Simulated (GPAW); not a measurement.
The S K edge of atom 2 in HfS2 (P-3m1), with 3 Hf at 2.54 Å (pyramidal, site symmetry 3m), was computed in 2 ways: full core hole (charged cell) and no core hole. Program and functional: GPAW, LDA, without spin-orbit coupling, Gaussian full width 0.9 eV up to 4 eV, rising linearly to 3.5 eV at 25 eV; cells of 3 and 9 atoms (the run without a hole in the smaller).

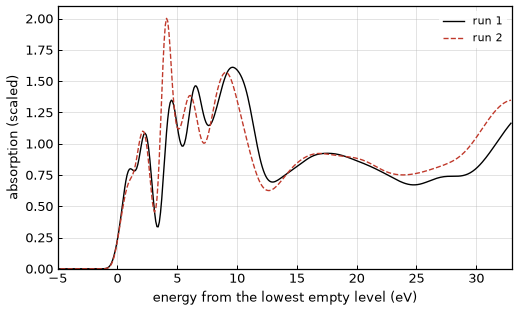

Each run is counted from its own lowest empty level or Fermi level and scaled to a mean of 1 over its first 20 eV.

Question: Which run is which?

Run 1: no core hole (area from −2 to 6 eV 5.2, main maxima 2.3 eV (1.08), 4.5 eV (1.35), 6.5 eV (1.46) and 9.6 eV (1.61)). Run 2: full core hole (charged cell) (area from −2 to 6 eV 6.2, main maxima 2.1 eV (1.10), 4.1 eV (2.00), 6.1 eV (1.39) and 9.1 eV (1.57)). With each curve scaled to its own mean, the area from −2 to 6 eV with the hole is 6.2 against 5.2, and the centre of weight from −1 to 20 eV moves by -0.3 eV: the hole pulls the absorber's empty states down.

Wall times of the underlying runs (GPAW, LDA, HfS2, cutoff 430 eV), all on 4 MPI ranks of Intel Xeon Platinum 8375C at 2.90GHz (Ice Lake), shared host:

| run | atoms | k-mesh | spectrum's k-mesh | empty bands | core hole | wall time |
| --- | --- | --- | --- | --- | --- | --- |
| SCF | 3 | 8×8×4 | – | – | – | 7.5 s |
| core-level spectrum | 3 | 8×8×4 | 7×7×4 | 50 | – | 13 s |
| core-level spectrum | 9 | 4×4×4 | 5×5×5 | 142 | FCH | 2.9 min |

[Hosts, paths, dates, database ids (printed as entryN), source tags and the programs' standing remarks are cut or masked in the printed files.]

[Lists of maxima count a maximum above −3 eV only where it reaches 4 % of the highest in the window and stands out from its surroundings by 2 % of it (1.5 % where it reaches 55 %); shoulders and weaker maxima are passed over, and of the rest the first, up to two pre-edge ones and the few strongest are named.]
